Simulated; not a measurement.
# Spin-resolved density of states of GdTl₃

GdTl₃ (space group Pm3̄m, No. 221), with a = 4.690 Å. Computed with LDA+U (a plane-wave cutoff of 420 eV and 8 × 8 × 8 k-points); the density of states was taken on 10 × 10 × 10 k-points. An effective U acts on Gd f (6 eV). Moments: Gd 7.1 μB, on a single atom of the cell; whether another order lies lower isn't shown here.

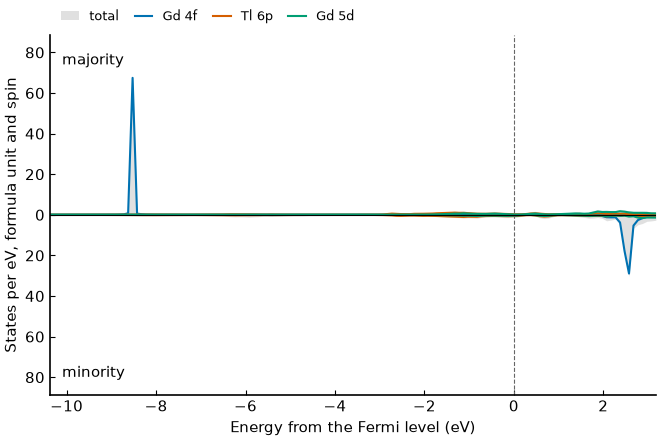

Filled majority states outnumber filled minority ones by 7.22 per formula unit: that is the net spin moment in μB. At the Fermi level the two spins have 0.53 (majority) and 1.2 (minority) states per eV and formula unit. Minority states prevail there.

Spin–orbit coupling is left out. It splits the 6p states of Tl by over 1 eV, so the real states there look different.

Measured cost: 39 s on 2 threads of Arm Neoverse V1, shared host (SCF, states at listed k-points, bands and DOS, LDA+U, spin-polarised, GdTl3, 4 atoms, k-mesh 8×8×8, cutoff 420 eV, dense mesh 10×10×10).
